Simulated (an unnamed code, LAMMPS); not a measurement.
# A frame of liquid Zn38Se23S15 from 2050 K (76 atoms): geometry optimisation

Wanted: the relaxed structure of a frame of liquid Zn38Se23S15 from 2050 K (76 atoms) and its electronic structure.

Calculated with the unnamed code; Kohn-Sham DFT, LDA, PAW (set soft_2), plane waves.

**1. The starting structure**

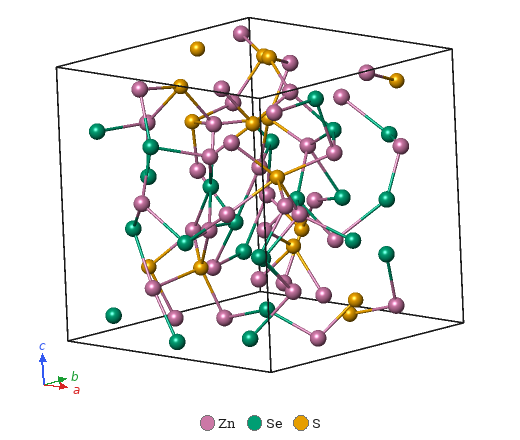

Start, viewed slightly off an axis; zinc pink, selenium teal, sulfur orange. Bonds to atoms that aren't drawn are left out.

The cell holds 76 atoms: 38 Zn, 23 Se and 15 S. Cell: a = 11.922 Å, b = 11.922 Å, c = 11.922 Å, α = 90.0°, β = 90.0°, γ = 90.0°. 76 atoms (38 Zn, 23 Se, 15 S) placed at random at 4.69 g/cm³, melted at 2500 K for 10 ps at fixed volume with the Stillinger-Weber II-VI potential (Zhou et al., Phys. Rev. B 88, 085309 (2013)). Snapshot at the end of a hold of 5 ps at 2050 K and fixed volume.

What the set-up can't give: The network of bonds at the start is that of the classical potential that made the cell. Only the Γ point is sampled, in a cell whose shortest periodic width is 12 Å.

**2. The classical run that made the cell**

A classical potential makes the cell.

This step: classical MD, Stillinger-Weber II-VI potential (Zhou et al., Phys. Rev. B 88, 085309 (2013)) (LAMMPS 22 Jul 2025 - Update 4).

in.lmp reads:

```
# melt-quench of Zn38Se23S15
units metal
atom_style atomic
boundary p p p
region box block 0 11.9218 0 11.9218 0 11.9218
create_box 3 box
mass 1 65.3800   # Zn
mass 2 78.9710   # Se
mass 3 32.0600   # S
create_atoms 1 random 38 259206 NULL overlap 2.03 maxtry 2000
create_atoms 2 random 23 259213 NULL overlap 2.03 maxtry 2000
create_atoms 3 random 15 259220 NULL overlap 2.03 maxtry 2000
pair_style sw
pair_coeff * * CdTeZnSeHgS0.sw Zn Se S
neigh_modify delay 0 every 1 check yes
thermo_style custom step time temp pe press density
thermo_modify norm yes
timestep 0.001
thermo 100
min_style cg
minimize 1e-4 1e-4 200 2000
reset_timestep 0
velocity all create 2500 259207 mom yes dist gaussian
fix lim all nve/limit 0.05
fix lan all langevin 2500 2500 0.1 259208 zero yes
thermo 500
run 1000 post no
unfix lim
unfix lan
thermo 1666
fix md all nvt temp 2500 2500 0.1
run 10000 post no
unfix md
thermo 1000
fix md all nvt temp 2500 2050 0.1
run 3000 post no
unfix md
compute msd all msd com yes
thermo 1250
fix md all nvt temp 2050 2050 0.1
run 5000 post no
print "== T2050: mean square displacement over the hold $(c_msd[4]:%.2f) A^2"
unfix md
uncompute msd
write_dump all custom T2050.dump id type xs ys zs modify sort id
```

On the command line:

```sh
$ lmp -in in.lmp -log none -nocite
```

Numbers of over 12 decimals in the logs are rounded to 6 here.

The program printed:

```text
LAMMPS (22 Jul 2025 - Update 4)
Created orthogonal box = (0 0 0) to (11.9218 11.9218 11.9218)
Created 38 atoms
Created 23 atoms
Created 15 atoms
   Step          Time           Temp          PotEng         Press         Density
         0   0              0              0.87228655     613186.15      4.6860124
       100   0.1            0             -2.2801611      16846.774      4.6860124
       128   0.128          0             -2.2982593      16914.251      4.6860124
Minimization stats:
  Stopping criterion = energy tolerance
  Energy initial, next-to-last, final =
     0.872286550930809  -2.29805772909553  -2.29825932244022
  Force two-norm initial, final = 139.98394 0.51306013
  Iterations, force evaluations = 128 205
   Step          Time           Temp          PotEng         Press         Density
         0   0              2500          -2.2982593      32192.005      4.6860124
[... 6 lines left out ...]
      3332   3.332          2371.713      -1.968677       72131.823      4.6860124
      4998   4.998          2535.7999     -1.890942       30208.905      4.6860124
      6664   6.664          2684.4803     -1.9784318      39775.355      4.6860124
      8330   8.33           2193.6109     -1.9621527      28487.353      4.6860124
[... 2 lines left out ...]
   Step          Time           Temp          PotEng         Press         Density
[... 4 lines left out ...]
   Step          Time           Temp          PotEng         Press         Density
[... 2 lines left out ...]
     16250   16.25          1907.5531     -2.0473504      20605.163      4.6860124
     17500   17.5           2126.0985     -1.9897296      26339.717      4.6860124
     18750   18.75          1892.4645     -2.0147176      14896.476      4.6860124
     19000   19             1983.3189     -2.1101739      25204.386      4.6860124
== T2050: mean square displacement over the hold 17.05 A^2
```

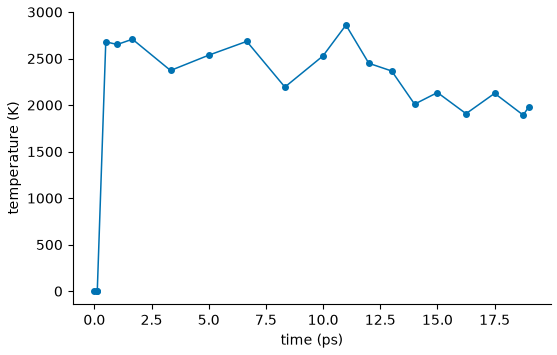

Temperature against time.

**3. Single point at the start**

The forces at the start show how far the geometry lies from a minimum of this functional.

input.yaml reads:

```yaml
crystal:
  lattice:
    - [11.9218, 0.0, 0.0]
    - [0.0, 11.9218, 0.0]
    - [0.0, 0.0, 11.9218]
  atoms:
    - { symbol: Zn, position: [0.31901, 0.79154, 0.10506] }
    - { symbol: Zn, position: [0.3079, 0.70311, 0.54273] }
    - { symbol: Zn, position: [0.73543, 0.08214, 0.53092] }
    - { symbol: Zn, position: [0.1407, 0.75408, 0.74887] }
    - { symbol: Zn, position: [0.4466, 0.73834, 0.9324] }
    - { symbol: Zn, position: [0.3643, 0.03202, 0.53726] }
    - { symbol: Zn, position: [0.63826, 0.18276, 0.96088] }
    - { symbol: Zn, position: [0.9087, 0.6516, 0.96552] }
    - { symbol: Zn, position: [0.09254, 0.66536, 0.15863] }
    - { symbol: Zn, position: [0.3473, 0.0886, 0.21618] }
    - { symbol: Zn, position: [0.49127, 0.24028, 0.41698] }
    - { symbol: Zn, position: [0.905, 0.8145, 0.66737] }
    - { symbol: Zn, position: [0.04616, 0.90835, 0.96265] }
    - { symbol: Zn, position: [0.44164, 0.84084, 0.41219] }
    - { symbol: Zn, position: [0.14357, 0.30587, 0.75803] }
    - { symbol: Zn, position: [0.38827, 0.59243, 0.16246] }
    - { symbol: Zn, position: [0.82163, 0.43419, 0.02563] }
    - { symbol: Zn, position: [0.32029, 0.46374, 0.74395] }
    - { symbol: Zn, position: [0.43386, 0.35995, 0.06859] }
    - { symbol: Zn, position: [0.82984, 0.3574, 0.49277] }
    - { symbol: Zn, position: [0.23176, 0.42736, 0.35408] }
    - { symbol: Zn, position: [0.12337, 0.92764, 0.37973] }
    - { symbol: Zn, position: [0.53972, 0.89889, 0.7901] }
    - { symbol: Zn, position: [0.30388, 0.10824, 0.93378] }
    - { symbol: Zn, position: [0.95984, 0.1147, 0.92291] }
    - { symbol: Zn, position: [0.53475, 0.48135, 0.37889] }
    - { symbol: Zn, position: [0.14131, 0.41003, 0.02536] }
    - { symbol: Zn, position: [0.98972, 0.11954, 0.58401] }
    - { symbol: Zn, position: [0.75532, 0.10035, 0.7917] }
    - { symbol: Zn, position: [0.59292, 0.6603, 0.66127] }
    - { symbol: Zn, position: [0.94176, 0.19217, 0.25338] }
    - { symbol: Zn, position: [0.781, 0.58605, 0.35291] }
    - { symbol: Zn, position: [0.68111, 0.48906, 0.89877] }
    - { symbol: Zn, position: [0.63453, 0.66579, 0.11936] }
    - { symbol: Zn, position: [0.50792, 0.24287, 0.68727] }
    - { symbol: Zn, position: [0.95056, 0.42336, 0.71911] }
    - { symbol: Zn, position: [0.09487, 0.6055, 0.52356] }
    - { symbol: Zn, position: [0.75344, 0.91316, 0.0508] }
    - { symbol: Se, position: [0.78505, 0.59589, 0.75247] }
    - { symbol: Se, position: [0.91235, 0.72291, 0.49063] }
    - { symbol: Se, position: [0.94543, 0.0213, 0.41068] }
    - { symbol: Se, position: [0.64056, 0.77695, 0.45664] }
    - { symbol: Se, position: [0.7359, 0.93239, 0.67059] }
    - { symbol: Se, position: [0.05617, 0.86454, 0.17661] }
    - { symbol: Se, position: [0.12228, 0.32234, 0.55561] }
    - { symbol: Se, position: [0.96843, 0.32085, 0.93709] }
    - { symbol: Se, position: [0.11691, 0.11901, 0.08453] }
    - { symbol: Se, position: [0.99145, 0.45851, 0.3976] }
    - { symbol: Se, position: [0.39554, 0.05699, 0.74334] }
    - { symbol: Se, position: [0.47429, 0.06962, 0.03824] }
    - { symbol: Se, position: [0.808, 0.09843, 0.083] }
    - { symbol: Se, position: [0.22196, 0.13013, 0.41209] }
    - { symbol: Se, position: [0.37915, 0.37414, 0.53912] }
    - { symbol: Se, position: [0.78943, 0.83699, 0.25596] }
    - { symbol: Se, position: [0.10976, 0.08153, 0.76264] }
    - { symbol: Se, position: [0.65461, 0.35101, 0.12627] }
    - { symbol: Se, position: [0.19169, 0.8884, 0.5887] }
    - { symbol: Se, position: [0.67586, 0.50674, 0.50367] }
    - { symbol: Se, position: [0.5505, 0.05393, 0.4109] }
    - { symbol: Se, position: [0.22108, 0.65655, 0.34061] }
    - { symbol: Se, position: [0.74615, 0.24638, 0.34152] }
    - { symbol: S, position: [0.22286, 0.83691, 0.91486] }
    - { symbol: S, position: [0.31132, 0.31123, 0.90861] }
    - { symbol: S, position: [0.40997, 0.65378, 0.74202] }
    - { symbol: S, position: [0.65785, 0.31569, 0.81157] }
    - { symbol: S, position: [0.31151, 0.90271, 0.28024] }
    - { symbol: S, position: [0.08463, 0.34385, 0.2182] }
    - { symbol: S, position: [0.56423, 0.86942, 0.00542] }
    - { symbol: S, position: [0.87428, 0.8392, 0.89894] }
    - { symbol: S, position: [0.84432, 0.23567, 0.65152] }
    - { symbol: S, position: [0.51444, 0.56211, 0.99218] }
    - { symbol: S, position: [0.51022, 0.65043, 0.28722] }
    - { symbol: S, position: [0.12965, 0.59436, 0.97369] }
    - { symbol: S, position: [0.91808, 0.53502, 0.15817] }
    - { symbol: S, position: [0.37512, 0.30991, 0.25415] }
    - { symbol: S, position: [0.134, 0.54724, 0.71734] }
kpoints:
  mp_grid: { grid: [1, 1, 1] }
hamiltonian:
  xc: lda
scf:
  occupations: { method: fermi_dirac, width: 0.05 }
output:
  forces: true
  stress: true
  populations: true
  dos:
    method: { smearing: { sigma: 0.1 } }
    de: 0.1
    projected: { site_lists: { S: [S], Se: [Se], Zn: [Zn] } }
  eigenvalues: true
```

On the command line:

```sh
$ dft run input.yaml --threads 4 --pin off --max-ram 8192MiB --backend cpu --events-out ev --progress --plain --runs-dir out
```

The program printed:

```text
Engine: dft, aarch64-unknown-linux-gnu
Pseudopotentials: kind: paw
Pseudopotential: Zn, paw, valence charge 12, recommended cutoff 420 eV (normal), Zn.paw
Pseudopotential: Se, paw, valence charge 16, recommended cutoff 420 eV (normal), Se.paw
Pseudopotential: S, paw, valence charge 6, recommended cutoff 420 eV (normal), S.paw
Functional definition: SPW92
  exchange = slater_x
  correlation = pw_c
Crystal: 76 atoms, lattice volume = 1694.437 Å³
Basis set: ecut = 420 eV, 33059 PW (Γ)
Bands: 549, of which v1, the nominal top of the filled ones, is band 457 counted from 1 (456 counted from 0)
Symmetry: 1 space group operations
Space group: P1 (ITA 1), of the structure as read, at distance tolerance 1.2e-4 Å
k-points: 1
Non-local potential: Zn, projectors of the file, l = 0: 2, l = 1: 2, l = 2: 3, l = 3: 1
Non-local potential: Se, projectors of the file, l = 0: 2, l = 1: 2, l = 2: 3, l = 3: 1
Non-local potential: S, projectors of the file, l = 0: 2, l = 1: 2, l = 2: 2
PAW form: soft (Blöchl's): semilocal exchange-correlation on the pseudo side does not see the compensation charge
PAW frozen core: Zn, regenerated for the run's functional, and the local potential with it (the file was generated under x = pbe(κ = 0.804, μ = 0.219515), c = pbe(β = 0.066725))
PAW frozen core: Se, regenerated for the run's functional, and the local potential with it (the file was generated under x = pbe(κ = 0.804, μ = 0.219515), c = pbe(β = 0.066725))
PAW frozen core: S, regenerated for the run's functional, and the local potential with it (the file was generated under x = pbe(κ = 0.804, μ = 0.219515), c = pbe(β = 0.066725))
PAW one-centre angular grid: Zn, 590 points (default); XC on 64 Gauss nodes
PAW one-centre angular grid: Se, 590 points (default); XC on 64 Gauss nodes
PAW one-centre angular grid: S, 110 points (default); XC on 64 Gauss nodes
Initial density: superposition of atomic densities (neutral atoms: chi_scale 0, normalization atom), corrected by the library's trained network
Initial wavefunctions: pseudopotential atomic-orbital guess
Functional: x = slater, c = lda
SCF iter   1: F=—  HF=-260219.904412 eV  |F-HF|=—  |Δ(HF+E_count)|=         —  Δρ=7.19e-3  dr2=1.62e0  ethr=1.77e-3  ⟨swp⟩=6.0  Hψ=2194  notcnv=0  defer=13
preconditioner: auto → LDOS  [metal: Δε(μ)=0.013 eV  Ē_g=9.732 eV  σ=0.050 eV  W_gap=0.06  n_scr=436 (ndim 8)  ℏωp=23.6 eV  f_vac=0.044  D(μ)=24.48/eV (n_scr^D=122)  β→1.0]
SCF iter   2: F=—  HF=-260219.725431 eV  |F-HF|=—  |Δ(HF+E_count)|=   1.79e-1  Δρ=4.67e-3  dr2=3.89e-1  ethr=1.77e-4  ⟨swp⟩=2.0  Hψ=963  notcnv=0  defer=67
SCF iter   3: F=—  HF=-260219.631297 eV  |F-HF|=—  |Δ(HF+E_count)|=   9.41e-2  Δρ=3.25e-3  dr2=1.32e-1  ethr=4.26e-5  ⟨swp⟩=2.0  Hψ=880  notcnv=0  defer=67
SCF iter   4: F=—  HF=-260219.577934 eV  |F-HF|=—  |Δ(HF+E_count)|=   5.34e-2  Δρ=6.06e-4  dr2=1.67e-2  ethr=1.45e-5  ⟨swp⟩=2.0  Hψ=828  notcnv=0  defer=67
SCF iter   5: F=—  HF=-260219.575062 eV  |F-HF|=—  |Δ(HF+E_count)|=   2.87e-3  Δρ=2.25e-4  dr2=2.03e-3  ethr=1.83e-6  ⟨swp⟩=2.0  Hψ=787  notcnv=0  defer=67
SCF iter   6: F=—  HF=-260219.574782 eV  |F-HF|=—  |Δ(HF+E_count)|=   2.80e-4  Δρ=1.04e-4  dr2=4.04e-4  ethr=2.22e-7  ⟨swp⟩=2.0  Hψ=787  notcnv=0  defer=67
SCF iter   7: F=—  HF=-260219.574711 eV  |F-HF|=—  |Δ(HF+E_count)|=   7.11e-5  Δρ=5.41e-5  dr2=7.79e-5  ethr=4.42e-8  ⟨swp⟩=2.0  Hψ=787  notcnv=0  defer=67
SCF iter   8: F=—  HF=-260219.574700 eV  |F-HF|=—  |Δ(HF+E_count)|=   1.11e-5  Δρ=2.25e-5  dr2=1.75e-5  ethr=8.52e-9  ⟨swp⟩=2.0  Hψ=787  notcnv=0  defer=67
SCF iter   9: F=—  HF=-260219.574697 eV  |F-HF|=—  |Δ(HF+E_count)|=   2.92e-6  Δρ=9.08e-6  dr2=3.05e-6  ethr=1.92e-9  ⟨swp⟩=2.0  Hψ=787  notcnv=0  defer=67
SCF iter  10: F=—  HF=-260219.574696 eV  |F-HF|=—  |Δ(HF+E_count)|=   3.29e-7  Δρ=5.18e-6  dr2=6.74e-7  ethr=3.33e-10  ⟨swp⟩=2.0  Hψ=787  notcnv=0  defer=67
SCF iter  11: F=—  HF=-260219.574696 eV  |F-HF|=—  |Δ(HF+E_count)|=   1.09e-7  Δρ=2.56e-6  dr2=1.96e-7  ethr=7.37e-11  ⟨swp⟩=2.0  Hψ=787  notcnv=0  defer=67
SCF iter  12: F=-260219.574696 eV  HF=-260219.574696 eV  |F-HF|=4.41e-8  |Δ(HF+E_count)|=   2.51e-8  Δρ=1.07e-6  dr2=5.04e-8  ethr=1.09e-11  ⟨swp⟩=10.0  Hψ=2200  notcnv=0
SCF 1 converged in 12 iterations: F = -260219.574696 eV  dr2 = 5.04e-8
  greatest PAW one-centre occupation: 1.000 electrons in one spin orbital (limit 2), on the Se atom at site 47 (counted from 0), in its partial waves of l = 2
SCF converged after 12 iterations
Free energy (F): -260219.574696 eV
Harris-Foulkes:  -260219.574696 eV  (|F-HF|=4.41e-8)
Internal energy: -260219.349632 eV  (E = F + TS)
E sigma→0 (E₀):  -260219.462164 eV
Entropy (-TS):   -0.225064 eV (-2.961 meV/atom)
Fermi energy:    6.479427 eV
--- Per-component energies (eV) ---
  E_band       = -9365.583697
  E_kinetic    = 9240.808962
  E_local      = -135851.101076  (includes V_loc(G=0)·N_el)
  E_nonlocal   = 10364.600614
  E_hartree    = 61383.335113
  E_xc         = -8900.731213
  E_vxc        = -5517.953137  (∫ρ·V_xc dr)
  E_paw        = -117325.849333  (= ΣΔE_a)
  E_vpaw       = -10368.591888  (= ΣTr[D̂ρ^β])
  E_aug_tail   = -0.027668  (compensation charges beyond the density's cutoff)
  E_ewald      = -79242.853698
  E_core_change = 112.468666  (= ΣΔE_core)
  E_smearing   = -0.225064  (= −TS)
  E_closure    = -0.000000  (closes the sum)
  Σ components = -260219.574696   (vs F -260219.574696, Δ=0.00e0)
--- Forces (eV/Å), atoms counted from 1 ---
  atom   1  Zn    -0.54029630     0.01498688     0.14723972
  atom   2  Zn    -0.10431816     0.74272167     0.31760857
  atom   3  Zn    -0.00567351     0.30172718    -0.91186263
  atom   4  Zn     0.46168972    -0.07541706     0.22727207
  atom   5  Zn    -0.38409624    -0.64655760    -0.38372907
  atom   6  Zn    -0.44365974     0.31772064    -0.32330168
  atom   7  Zn     0.04938896     0.73726330     0.88443861
  atom   8  Zn     0.42410803    -0.06444073     0.13937004
  atom   9  Zn    -0.31195846    -0.20343086    -0.54587812
  atom  10  Zn    -0.22324571     0.29327782     0.26615530
  atom  11  Zn    -0.46497305     0.52255045    -0.37931650
  atom  12  Zn    -0.17215644    -0.46223573     0.29159954
  atom  13  Zn     0.33335144    -0.10700701     0.50964262
  atom  14  Zn     0.75336811    -0.05607347    -0.20413398
[...]
atom  75  S      0.26806568     0.57916114    -0.01276824
  atom  76  S     -0.07072178     1.08699147    -0.91697541
  max |Σ_I F_I| component: 8.90e-5 eV/Å
--- Stress (GPa, compression-positive) ---
       -6.756579      -0.211289       0.680353
       -0.211289      -5.678126       0.766133
        0.680353       0.766133      -8.392058
  P = ⅓ Tr σ = -6.9423 GPa (-69.423 kbar)
--- Band table (eV) ---
  k-point 0: bands = ["-41.7598", "-41.7548", "-41.7330", "-41.7122", [... 533 levels ...], "11.9705", "12.0232", "12.0581", "12.1149", "12.1714", "12.1798", "12.2620", "12.3195", "12.3841", "12.4278", "12.4740", "12.5113"]
--- Löwdin populations: 76 sites ---
  site symbol       q [e]
     0     Zn     11.2247
     1     Zn     11.1368
     2     Zn     10.9205
[...]
75      S      6.8839
  spilling = 0.009650 (of n_electrons = 914.000000)
```

Wall time 37 s (4 threads of Arm Neoverse V2, shared host); peak memory 2.5 GiB.

Read from the output:

```yaml
free_energy: -260219.5747 eV
free_energy_per_atom: -3423.9418 eV/atom
scf_cycles: 12
pressure: -6.942 GPa
r_m_s_force_component: 0.5444 eV/Å
longest_force: 1.776 eV/Å
fermi_energy: 6.479 eV
levels_partly_filled_by_over_2_per_cent: 6
spilling_of_the_projection: 0.00965
```

The r.m.s. force component of 0.54 eV/Å and the pressure of -6.9 GPa set the starting point.

Neighbours are counted within 3.22 Å (Zn-Se), 3.02 Å (Zn-S).

Length of the force by element and coordination:

| element | coordination | atoms | mean length of the force (eV/Å) | spread | least | most |
| --- | --- | --- | --- | --- | --- | --- |
| S | all | 15 | 0.975 | 0.419 | 0.384 | 1.78 |
| S | 3 | 2 | 0.884 | 0.402 | 0.482 | 1.29 |
| S | 4 | 9 | 1.02 | 0.429 | 0.535 | 1.78 |
| S | 5 | 4 | 0.915 | 0.389 | 0.384 | 1.42 |
| Se | all | 23 | 1.10 | 0.304 | 0.603 | 1.72 |
| Se | 3 | 6 | 1.16 | 0.25 | 0.644 | 1.41 |
| Se | 4 | 12 | 1.07 | 0.289 | 0.624 | 1.49 |
| Se | 5 | 5 | 1.12 | 0.378 | 0.603 | 1.72 |
| Zn | all | 38 | 0.697 | 0.235 | 0.227 | 1.26 |
| Zn | 2 | 1 | 0.560 | 0 | 0.560 | 0.560 |
| Zn | 3 | 8 | 0.758 | 0.215 | 0.483 | 1.15 |
| Zn | 4 | 20 | 0.701 | 0.212 | 0.227 | 1.15 |
| Zn | 5 | 7 | 0.581 | 0.218 | 0.323 | 0.961 |
| Zn | 6 | 2 | 0.885 | 0.376 | 0.509 | 1.26 |

(Part 1 of 3 ends here.)

[Logs are printed without paths, hosts, clocks, repeated set-up lines and the standing remarks that a program may print on its own settings, such as how far it seeks lower states.]

[Hosts, paths, dates, database ids (printed as entryN), source tags and the programs' standing remarks are cut or masked in the printed files.]
